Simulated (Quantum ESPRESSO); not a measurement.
# TiTe2 (P-3m1): phonons by level of theory, part 2 of 4

Aim: how far do the phonons of TiTe2 (P-3m1) hang on the functional and the potentials?

Quantum ESPRESSO 7.5; DFT LDA, scalar-relativistic, plane waves, GBRV ultrasoft pseudopotentials.

So far. Step 2 (A probe with smearing): No gap opens on this mesh, so smearing is kept; the start stands at -4.0 GPa. Step 4 (Ground state): The cell stands at -0.001 GPa, close enough for phonons.

### 5. Linear response at Γ

At q = 0 one unit cell holds all displacements; symmetry groups them into irreducible representations that are solved one by one. With smeared occupations no response to a homogeneous field can be asked.

ph.in

```
phonons
 &inputph
    prefix='x',
    outdir='./tmp',
    fildyn='g.dyn',
    tr2_ph=1.0d-18,
    alpha_mix(1)=0.4,
    nmix_ph=8,
 /
0.000000000000 0.000000000000 0.000000000000
```

On the command line:

```console
> OMP_NUM_THREADS=1 mpirun -n 4 ph.x -nk 4 -in ph.in > ph.out
```

The log of the run:

```text
[banners, grids, parts of the stress and lines that vanish by symmetry left out]
[banner, memory and clock lines left out]
Program PHONON v.7.5

     ./tmp/x.save/

     IMPORTANT: XC functional enforced from input :
     Exchange-correlation= PZ
                           (   1   1   0   0   0   0   0)
     Any further DFT definition will be discarded
     Please, verify this is what you really want

     G-vector sticks info

     Check: negative core charge=   -0.000001

     negative rho (up, down):  8.502E-04 0.000E+00
     Reading collected, re-writing distributed wavefunctions in ./tmp/

     Number and degeneracy of irreps per q-point
       N         xq(1)         xq(2)         xq(3)   N irreps
       1   0.000000000   0.000000000   0.000000000       6
        1   2   1   1   2   2

     Calculation of q =    0.0000000   0.0000000   0.0000000

     phonons

     bravais-lattice index     =            0
     lattice parameter (alat)  =       6.9553  a.u.
     unit-cell volume          =     499.3864 (a.u.)^3
     number of atoms/cell      =            3
     number of atomic types    =            2
     kinetic-energy cut-off    =      40.0000  Ry
     charge density cut-off    =     240.0000  Ry
     convergence threshold     =      1.0E-18
     beta                      =       0.4000
     number of iterations used =            8
     Exchange-correlation= PZ
                           (   1   1   0   0   0   0   0)

     celldm(1)=    6.95528  celldm(2)=    0.00000  celldm(3)=    0.00000
     celldm(4)=    0.00000  celldm(5)=    0.00000  celldm(6)=    0.00000

     crystal axes: (cart. coord. in units of alat)
               a(1) = (  1.0000  0.0000  0.0000 )
               a(2) = ( -0.5000  0.8660  0.0000 )
               a(3) = (  0.0000  0.0000  1.7138 )

     reciprocal axes: (cart. coord. in units 2 pi/alat)
               b(1) = (  1.0000  0.5774 -0.0000 )
               b(2) = (  0.0000  1.1547  0.0000 )
               b(3) = (  0.0000 -0.0000  0.5835 )

     Atoms inside the unit cell:

     Cartesian axes

     site n.  atom      mass           positions (alat units)
        1  Ti     47.8670   tau(    1) = (    0.00000    0.00000    0.00000  )
        2  Te    127.6000   tau(    2) = (    0.50000    0.28868    0.46196  )
        3  Te    127.6000   tau(    3) = (   -0.00000    0.57735    1.25184  )

     Computing dynamical matrix for
                    q = (   0.0000000   0.0000000   0.0000000 )

     13 Sym.Ops. (with q -> -q+G )

     G cutoff =  294.0906  (  31259 G-vectors)     FFT grid: ( 36, 36, 60)
     G cutoff =  196.0604  (  16949 G-vectors)  smooth grid: ( 30, 30, 48)

     number of k points=    43  Marzari-Vanderbilt smearing, width (Ry)=  0.0200
                       cart. coord. in units 2pi/alat
        k(    1) = (   0.0000000   0.0000000   0.0000000), wk =   0.0061728
        k(    2) = (   0.0000000   0.0000000   0.1458742), wk =   0.0123457
        k(    3) = (   0.0000000   0.0000000  -0.2917484), wk =   0.0061728
        [... further k-points left out ...]

     PseudoPot. # 1 for Ti read from file:
     ./pseudo/Ti.upf
     Pseudo is Ultrasoft + core correction, Zval = 12.0
     Using radial grid of  851 points,  6 beta functions with:
                l(1) =   0
                l(2) =   0
                l(3) =   1
                l(4) =   1
                l(5) =   2
                l(6) =   2
     Q(r) pseudized with  6 coefficients,  rinner =    1.000   1.000   1.000
                                                       1.000   1.000

     PseudoPot. # 2 for Te read from file:
     ./pseudo/Te.upf
     Pseudo is Ultrasoft + core correction, Zval =  6.0
     Using radial grid of  891 points,  5 beta functions with:
                l(1) =   0
                l(2) =   0
                l(3) =   1
                l(4) =   1
                l(5) =   2
     Q(r) pseudized with  6 coefficients,  rinner =    1.800   1.800   1.800
                                                       1.800   1.800

     Mode symmetry, D_3d (-3m)  point group:

     Atomic displacements:
     There are    6 irreducible representations

     Representation     1      1 modes -  To be done

     Representation     2      2 modes -  To be done

     Representation     3      1 modes -  To be done

     Representation     4      1 modes -  To be done

     Representation     5      2 modes -  To be done

     Representation     6      2 modes -  To be done

     Alpha used in Ewald sum =   2.3000

     negative rho (up, down):  8.502E-04 0.000E+00

     Representation #   1 mode #   1

     Self-consistent Calculation

     Pert. #  1: Fermi energy shift (Ry) =    -5.4600E-01     0.0000E+00

      iter #   1   av.it.:   7.3
      thresh= 1.000E-02 alpha_mix =  0.400 |ddv_scf|^2 =  6.884E-05

     Pert. #  1: Fermi energy shift (Ry) =     1.5834E+00     0.0000E+00

      iter #   2   av.it.:  13.0
      thresh= 8.297E-04 alpha_mix =  0.400 |ddv_scf|^2 =  3.825E-04

     Pert. #  1: Fermi energy shift (Ry) =    -2.3021E-01     0.0000E+00

      iter #   3   av.it.:  11.3
      thresh= 1.956E-03 alpha_mix =  0.400 |ddv_scf|^2 =  5.782E-06

     Pert. #  1: Fermi energy shift (Ry) =    -1.2014E-02     0.0000E+00

      iter #   4   av.it.:  11.3
      thresh= 2.405E-04 alpha_mix =  0.400 |ddv_scf|^2 =  6.592E-09

     Pert. #  1: Fermi energy shift (Ry) =    -9.2763E-03     0.0000E+00

      iter #   5   av.it.:  12.8
      thresh= 8.119E-06 alpha_mix =  0.400 |ddv_scf|^2 =  6.141E-10

     Pert. #  1: Fermi energy shift (Ry) =    -6.8567E-03     0.0000E+00

      iter #   6   av.it.:  12.5
      thresh= 2.478E-06 alpha_mix =  0.400 |ddv_scf|^2 =  2.392E-11

     Pert. #  1: Fermi energy shift (Ry) =    -8.0700E-03     0.0000E+00

      iter #   7   av.it.:  12.8
      thresh= 4.891E-07 alpha_mix =  0.400 |ddv_scf|^2 =  1.005E-13

     Pert. #  1: Fermi energy shift (Ry) =    -8.0806E-03     0.0000E+00

      iter #   8   av.it.:  12.8
      thresh= 3.171E-08 alpha_mix =  0.400 |ddv_scf|^2 =  1.696E-14

     Pert. #  1: Fermi energy shift (Ry) =    -8.0811E-03     0.0000E+00

      iter #   9   av.it.:  12.7
      thresh= 1.302E-08 alpha_mix =  0.400 |ddv_scf|^2 =  7.497E-16

     Pert. #  1: Fermi energy shift (Ry) =    -8.0790E-03     0.0000E+00

      iter #  10   av.it.:  13.2
      thresh= 2.738E-09 alpha_mix =  0.400 |ddv_scf|^2 =  2.531E-17

     Pert. #  1: Fermi energy shift (Ry) =    -8.0793E-03     0.0000E+00

      iter #  11   av.it.:  12.4
      thresh= 5.031E-10 alpha_mix =  0.400 |ddv_scf|^2 =  1.217E-18

     Pert. #  1: Fermi energy shift (Ry) =    -8.0794E-03     0.0000E+00

      iter #  12   av.it.:  13.2
      thresh= 1.103E-10 alpha_mix =  0.400 |ddv_scf|^2 =  3.132E-20

     End of self-consistent calculation

     Convergence has been achieved

     Representation #   2 modes #   2   3

     Self-consistent Calculation
      iter #   1   av.it.:   5.5
      thresh= 1.000E-02 alpha_mix =  0.400 |ddv_scf|^2 =  2.214E-08
      iter #   2   av.it.:  13.4
      thresh= 1.488E-05 alpha_mix =  0.400 |ddv_scf|^2 =  5.294E-09
[...]
End of self-consistent calculation

     Convergence has been achieved

     Representation #   3 mode #   4

     Self-consistent Calculation
[...]
End of self-consistent calculation

     Convergence has been achieved

     Representation #   4 mode #   5

     Self-consistent Calculation
[...]
End of self-consistent calculation

     Convergence has been achieved

     Representation #   5 modes #   6   7

     Self-consistent Calculation
[...]
End of self-consistent calculation

     Convergence has been achieved

     Representation #   6 modes #   8   9

     Self-consistent Calculation
[...]
iter #   4   av.it.:  14.6
      thresh= 4.364E-06 alpha_mix =  0.400 |ddv_scf|^2 =  5.339E-11
      iter #   5   av.it.:  14.3
      thresh= 7.307E-07 alpha_mix =  0.400 |ddv_scf|^2 =  2.054E-12
      iter #   6   av.it.:  14.4
      thresh= 1.433E-07 alpha_mix =  0.400 |ddv_scf|^2 =  1.946E-13
      iter #   7   av.it.:  15.0
      thresh= 4.411E-08 alpha_mix =  0.400 |ddv_scf|^2 =  2.033E-15
      iter #   8   av.it.:  14.6
      thresh= 4.509E-09 alpha_mix =  0.400 |ddv_scf|^2 =  3.236E-17
      iter #   9   av.it.:  13.7
      thresh= 5.689E-10 alpha_mix =  0.400 |ddv_scf|^2 =  5.334E-18
      iter #  10   av.it.:  14.7
      thresh= 2.310E-10 alpha_mix =  0.400 |ddv_scf|^2 =  3.601E-20

     End of self-consistent calculation

     Convergence has been achieved

     Number of q in the star =    1
     List of q in the star:
          1   0.000000000   0.000000000   0.000000000

     Diagonalizing the dynamical matrix

     q = (    0.000000000   0.000000000   0.000000000 )

 **************************************************************************
     freq (    1) =      -0.160996 [THz] =      -5.370238 [cm-1]
     freq (    2) =      -0.160996 [THz] =      -5.370238 [cm-1]
     freq (    3) =      -0.133920 [THz] =      -4.467076 [cm-1]
     freq (    4) =       3.145201 [THz] =     104.912612 [cm-1]
     freq (    5) =       3.145201 [THz] =     104.912612 [cm-1]
     freq (    6) =       4.536699 [THz] =     151.328005 [cm-1]
     freq (    7) =       5.847840 [THz] =     195.062938 [cm-1]
     freq (    8) =       5.847840 [THz] =     195.062938 [cm-1]
     freq (    9) =       8.714913 [THz] =     290.698215 [cm-1]
 **************************************************************************

     Mode symmetry, D_3d (-3m)  point group:

     freq (   1-   2) =         -5.4  [cm-1]   --> E_u  L_3'       I
     freq (   3-   3) =         -4.5  [cm-1]   --> A_2u L_2'       I
     freq (   4-   5) =        104.9  [cm-1]   --> E_g  L_3        R
     freq (   6-   6) =        151.3  [cm-1]   --> A_1g L_1        R
     freq (   7-   8) =        195.1  [cm-1]   --> E_u  L_3'       I
     freq (   9-   9) =        290.7  [cm-1]   --> A_2u L_2'       I
```

The job ended after 3.9 min (4 MPI ranks of Arm Neoverse V1, shared host; 15 min of CPU time).

This step gave:

```
largest acoustic frequency at the zone centre before the sum rule : -5.37 cm⁻¹
highest optical zone-centre mode (no LO-TO term)                  : 290.7 cm⁻¹
lowest optical zone-centre mode                                   : 104.9 cm⁻¹
```

The acoustic modes at Γ come out as far as 5.4 cm⁻¹ from zero, where they should vanish, a small numerical error.

### 6. Modes with the sum rule

A rigid shift of the crystal must cost nothing, but grids and finite bases break this; the acoustic sum rule is imposed before the matrix is diagonalised again.

dynmat.in

```
 &input
    fildyn='g.dyn',
    asr='crystal',
    fileig='dynmat.eig',
 /
```

On the command line:

```console
> dynmat.x -in dynmat.in > dynmat.out
```

The log of the run:

```text
[banner, memory and clock lines left out]
Program DYNMAT v.7.5

     Reading Dynamical Matrix from file g.dyn
     ...Force constants read
     ...epsilon and Z* not read (not found on file)
     Acoustic Sum Rule: || Z*(ASR) - Z*(orig)|| =    0.000000E+00
     Acoustic Sum Rule: ||dyn(ASR) - dyn(orig)||=    4.176811E-04
     A direction for q was not specified:TO-LO splitting will be absent

     Polarizability (A^3 units)
     multiply by 1.000000 for Clausius-Mossotti correction
         0.000000    0.000000    0.000000
         0.000000    0.000000    0.000000
         0.000000    0.000000    0.000000

     IR activities are in (D/A)^2/amu units

# mode   [cm-1]    [THz]      IR
    1     -0.00   -0.0000    0.0000
    2     -0.00   -0.0000    0.0000
    3      0.00    0.0000    0.0000
    4    104.91    3.1452    0.0000
    5    104.91    3.1452    0.0000
    6    151.33    4.5367    0.0000
    7    195.03    5.8469    0.0000
    8    195.03    5.8469    0.0000
    9    290.70    8.7149    0.0000

[end of the log left out, with the tail of the file of modes that dynmat.x writes under the same name]
```

Elapsed: 0.46 s, on 1 thread.

Unit eigenvectors of the mass-weighted matrix after the sum rule; no LO-TO term. Modes at Γ, with each element's share of the kinetic energy:

```csv
mode,frequency (cm⁻¹),symmetry,Ti %,Te %
1,0.0,acoustic,16,84
2,0.0,acoustic,16,84
3,0.0,acoustic,16,84
4,104.9,Eg,0,100
5,104.9,Eg,0,100
6,151.3,A1g,0,100
7,195.0,Eu,84,16
8,195.0,Eu,84,16
9,290.7,A2u,84,16
```

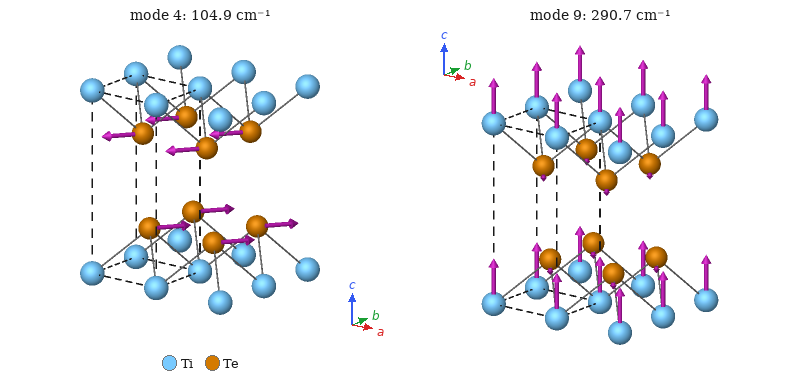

Displacement patterns of modes 4 and 9 at Γ; arrows are exaggerated. Bonds to atoms that aren't drawn are left out. 2×2×1 cells are drawn. Some periodic images of atoms are drawn too.

The rule moves no optical mode by more than 0.1 cm⁻¹.

### 7. Relaxing the cell and atoms, PBE, GBRV ultrasoft

Each level has its own equilibrium cell, and frequencies belong to that cell.

The potential files change with the level, under the same file names as before.

This step: DFT PBE, scalar-relativistic, plane waves, GBRV ultrasoft pseudopotentials (Quantum ESPRESSO 7.5).

relax.in

```
 &control
    calculation='vc-relax',
    prefix='x',
    outdir='./tmp',
    pseudo_dir='./pseudo',
    tprnfor=.true.,
    tstress=.true.,
    forc_conv_thr=2.0d-05,
    etot_conv_thr=1.0d-07,
    nstep=40,
 /
 &system
    ibrav=0,
    nat=3,
    ntyp=2,
    ecutwfc=48,
    ecutrho=288.0,
    occupations='smearing',
    smearing='mv',
    degauss=0.02,
 /
 &electrons
    conv_thr=1.0d-11,
    mixing_beta=0.7,
    electron_maxstep=100,
 /
 &ions
 /
 &cell
    press_conv_thr=0.2,
 /
ATOMIC_SPECIES
 Ti     47.8670  Ti.upf
 Te    127.6000  Te.upf
CELL_PARAMETERS angstrom
     3.680577596    0.000000000    0.000000000
    -1.840288798    3.187473698    0.000000000
     0.000000000    0.000000000    6.307794552
ATOMIC_POSITIONS crystal
 Ti     0.000000000   0.000000000   0.000000000
 Te     0.666666667   0.333333333   0.269553894
 Te     0.333333333   0.666666667   0.730446106
K_POINTS automatic
 9 9 4 0 0 0
```

On the command line:

```console
> OMP_NUM_THREADS=1 mpirun -n 4 pw.x -nk 4 -in relax.in > relax.out
```

The log of the run:

```text
[banners, grids, parts of the stress and lines that vanish by symmetry left out]
[banner, memory and clock lines left out]
Program PWSCF v.7.5

[...]
kinetic-energy cutoff     =      48.0000  Ry
     charge density cutoff     =     288.0000  Ry
     scf convergence threshold =      1.0E-11
[...]
energy convergence thresh.=      1.0E-07
     force convergence thresh. =      2.0E-05
     press convergence thresh. =      2.0E-01
     Exchange-correlation= SLA  PW   PBE  PBE
                           (   1   4   3   4   0   0   0)
[...]
12 Sym. Ops., with inversion, found
[...]
number of k points=    43  Marzari-Vanderbilt smearing, width (Ry)=  0.0200
[...]
End of self-consistent calculation
[...]
the Fermi energy is     9.1012 ev
!    total energy              =    -172.39564657 Ry
[...]
press convergence thresh. =      2.0E-01
     Exchange-correlation= SLA  PW   PBE  PBE
                           (   1   4   3   4   0   0   0)
[...]
12 Sym. Ops., with inversion, found
[...]
number of k points=    43  Marzari-Vanderbilt smearing, width (Ry)=  0.0200
[...]
c_bands:  1 eigenvalues not converged
[...]
End of self-consistent calculation
[...]
the Fermi energy is     7.4521 ev
!    total energy              =    -172.40434366 Ry
[...]
convergence has been achieved in  19 iterations
[...]
atom    1 type  1   force =     0.00000000   -0.00000000    0.00000000
     atom    2 type  2   force =    -0.00000000   -0.00000000   -0.00001091
     atom    3 type  2   force =     0.00000000    0.00000000    0.00001091
     Total force =     0.000015     Total SCF correction =     0.000000
[...]
total   stress  (Ry/bohr**3)                   (kbar)     P=       -0.03
[...]
XML data file, charge density, pseudopotentials, collected wavefunctions
```

It took 3.1 min on 4 MPI ranks; 12 min of CPU time.

Step by step:

```csv
step,energy less that of the first step (eV),largest force (eV/Å),pressure (GPa),volume (Å³)
1,0.0000,0.3229,5.60,74.00
2,-0.0590,0.0060,3.01,76.13
3,-0.0874,0.2736,0.66,78.66
4,-0.0937,0.3018,0.06,79.65
5,-0.0999,0.2746,-0.27,80.53
6,-0.1064,0.1984,-0.39,81.42
7,-0.1114,0.0582,-0.26,82.39
8,-0.1125,0.0051,-0.09,82.53
9,-0.1139,0.0481,0.14,82.57
10,-0.1154,0.0764,0.33,82.63
11,-0.1170,0.0633,0.36,82.83
12,-0.1178,0.0229,0.19,83.20
13,-0.1180,0.0007,0.04,83.51
14,-0.1180,0.0018,0.00,83.62
15,-0.1180,0.0007,0.00,83.64
16,-0.1180,0.0001,0.00,83.64
17,-0.1183,0.0003,0.00,83.64
```

```csv
"conventional cell, symmetrised",before,after,change
a (Å),3.681,3.785,+2.8 %
b (Å),3.681,3.785,+2.8 %
c (Å),6.308,6.740,+6.9 %
volume (Å³/atom),24.67,27.88,+13.0 %
```

The atoms that moved most (Å, as changes of fractional coordinates times the final cell):

```csv
atom,dx,dy,dz,length
Te3,0.000,0.000,0.097,0.097
Te2,0.000,0.000,-0.097,0.097
```

Final coordinates:

```
Ti Te
1.0
     3.78536    0.00000    0.00000
    -1.89268    3.27822    0.00000
     0.00000    0.00000    6.74025
Ti Te
1 2
Direct
  0.00000 0.00000 0.00000
  0.66667 0.33333 0.25511
  0.33333 0.66667 0.74489
```

Numbers from this step:

```
volume per atom : 27.88 Å³
pressure        : -0.003000 GPa
```

The volume changes by +13.0 % from the cell with which this run began.

### 8. Self-consistent run for the response, PBE, GBRV ultrasoft

scf.in

```
 &control
    calculation='scf',
    prefix='x',
    outdir='./tmp',
    pseudo_dir='./pseudo',
    tprnfor=.true.,
    tstress=.true.,
 /
 &system
    ibrav=0,
    nat=3,
    ntyp=2,
    ecutwfc=40.0,
    ecutrho=240.0,
    occupations='smearing',
    smearing='mv',
    degauss=0.02,
 /
 &electrons
    conv_thr=1.0d-12,
    mixing_beta=0.7,
    electron_maxstep=100,
 /
ATOMIC_SPECIES
 Ti     47.8670  Ti.upf
 Te    127.6000  Te.upf
CELL_PARAMETERS angstrom
     3.785364078    0.000000000    0.000000000
    -1.892682039    3.278221455    0.000000000
     0.000000000    0.000000000    6.740251424
ATOMIC_POSITIONS crystal
 Ti     0.000000000   0.000000000   0.000000000
 Te     0.666666667   0.333333333   0.255106155
 Te     0.333333333   0.666666667   0.744893845
K_POINTS automatic
 9 9 4 0 0 0
```

On the command line:

```console
> OMP_NUM_THREADS=1 mpirun -n 4 pw.x -nk 4 -in scf.in > scf.out
```

The log of the run:

```text
[banners, grids, parts of the stress and lines that vanish by symmetry left out]
[banner, memory and clock lines left out]
Program PWSCF v.7.5

[...]
kinetic-energy cutoff     =      40.0000  Ry
     charge density cutoff     =     240.0000  Ry
     scf convergence threshold =      1.0E-12
[...]
Exchange-correlation= SLA  PW   PBE  PBE
                           (   1   4   3   4   0   0   0)
[...]
12 Sym. Ops., with inversion, found
[...]
number of k points=    43  Marzari-Vanderbilt smearing, width (Ry)=  0.0200
[...]
End of self-consistent calculation
[...]
the Fermi energy is     7.4523 ev
!    total energy              =    -172.40429308 Ry
[...]
convergence has been achieved in  18 iterations
[...]
atom    1 type  1   force =     0.00000000   -0.00000000    0.00000000
     atom    2 type  2   force =     0.00000000    0.00000000   -0.00000455
     atom    3 type  2   force =    -0.00000000   -0.00000000    0.00000455
     Total force =     0.000006     Total SCF correction =     0.000000
[...]
total   stress  (Ry/bohr**3)                   (kbar)     P=        0.00
[...]
XML data file, charge density, pseudopotentials, collected wavefunctions
```

Elapsed: 16 s, on 4 MPI ranks; 62 s of CPU time.

Read from the output:

```
pressure : 3.33e-4 GPa
```

[end of part 2 of 4]

[Host names and launcher messages were left out of these logs when they were recorded.]

[Logs are printed without paths, hosts, clocks, repeated set-up lines and the standing remarks that a program may print on its own settings, such as how far it seeks lower states.]

[Hosts, paths, dates, database ids (printed as entryN), source tags and the programs' standing remarks are cut or masked in the printed files.]
